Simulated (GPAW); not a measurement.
Consider Ca3GeO (Pm-3m).

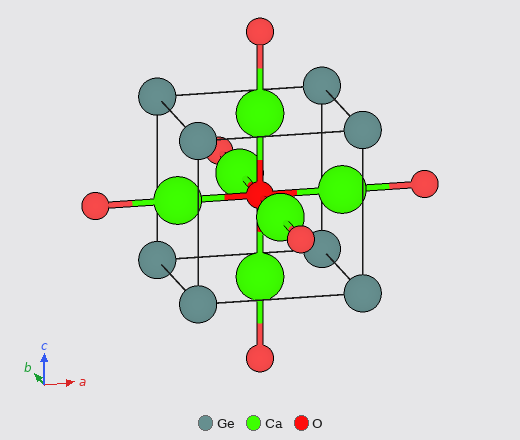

The structure (germanium teal, calcium green, oxygen red). Some periodic images of atoms are drawn too.

```cif
data_structure
_symmetry_space_group_name_H-M 'P 1'
_symmetry_Int_Tables_number 1
_cell_length_a 4.7280
_cell_length_b 4.7280
_cell_length_c 4.7280
_cell_angle_alpha 90.000
_cell_angle_beta 90.000
_cell_angle_gamma 90.000
_cell_volume 105.69
loop_
_atom_site_label
_atom_site_type_symbol
_atom_site_fract_x
_atom_site_fract_y
_atom_site_fract_z
_atom_site_occupancy
Ge1 Ge 0.00000 0.00000 0.00000 1
Ca2 Ca 0.50000 0.00000 0.50000 1
Ca3 Ca 0.00000 0.50000 0.50000 1
Ca4 Ca 0.50000 0.50000 0.00000 1
O5 O 0.50000 0.50000 0.50000 1
```

Absorber: atom 5, with 6 Ca at 2.36 Å (octahedral, site symmetry m-3m). Method: GPAW, LDA, excited-electron core hole (neutral cell), 10-atom cell with 6.7 Å between holes, 5×5×5 k points, dipole transitions, Gaussian full width 0.9 eV up to 4 eV, rising linearly to 3.5 eV at 25 eV.

Question: Predict the near-edge structure at the O K edge.

Main maxima up to 24 eV above the zero (height): 0.8 eV (1.95), 3.9 eV (2.90), 6.9 eV (1.19), 14.0 eV (1.01) and 21.2 eV (1.09). A K edge sees empty p states on the absorber. The total-energy difference is 535.36 eV. One term is added: -8.83 eV, since the hole is spin-paired here and a spin-polarised one costs that much less in the free atom (computed apart). The photon energy is then 526.53 eV. The functional leaves an error in such absolute values: in the free atom LDA prices this hole 4.1 eV below PBE (computed apart), and PBE is itself good to a few eV.

The O K spectrum (energy from the lowest empty level; intensity scaled to a mean of 1 over the first 20 eV):

| E (eV) | intensity |
| --- | --- |
| -2.0 | 0.00 |
| -0.5 | 0.10 |
| 1.0 | 1.90 |
| 2.5 | 0.83 |
| 4.0 | 2.89 |
| 5.5 | 0.93 |
| 7.0 | 1.17 |
| 8.5 | 0.27 |
| 10.0 | 0.46 |
| 11.5 | 0.65 |
| 13.0 | 0.90 |
| 14.5 | 0.98 |
| 16.0 | 0.78 |
| 17.5 | 0.71 |
| 19.0 | 0.81 |
| 20.5 | 1.05 |
| 22.0 | 1.07 |
| 23.5 | 1.01 |
| 25.0 | 0.90 |
| 26.5 | 0.85 |

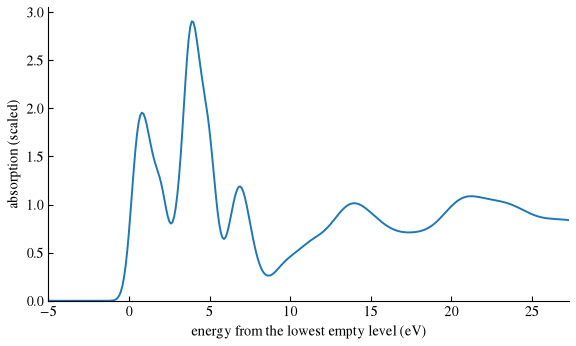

The O K edge.

The unit cell's mesh shows no gap over 0.35 eV. That is right for a metallic compound; for a small-gap or correlated insulator it would be the fault of the functional or of the assumed magnetic order, and the hole would be screened too well. The mesh is coarse (0.27 Å⁻¹ between points), so small maxima may be mesh ripples. The structure is a published determination, not relaxed.

Measured cost of the runs behind these results (GPAW, LDA, Ca3GeO, cutoff 500 eV), all on 2 MPI ranks of Arm Neoverse V1, shared host:

| run | atoms | k-mesh | spectrum's k-mesh | empty bands | core hole | wall time |
| --- | --- | --- | --- | --- | --- | --- |
| SCF | 5 | 5×5×5 | – | – | – | 11 s |
| core-level spectrum | 10 | 4×4×4 | 5×5×5 | 128 | XCH | 4.3 min |

[Banner, clock and machine lines of the logs are left out without a mark of their own.]

[Logs are printed without paths, hosts, clocks, repeated set-up lines and the standing remarks that a program may print on its own settings, such as how far it seeks lower states.]

[Hosts, paths, dates, database ids (printed as entryN), source tags and the programs' standing remarks are cut or masked in the printed files.]

[Lists of maxima count a maximum above −3 eV only where it reaches 4 % of the highest in the window and stands out from its surroundings by 2 % of it (1.5 % where it reaches 55 %); shoulders and weaker maxima are passed over, and of the rest the first, up to two pre-edge ones and the few strongest are named.]
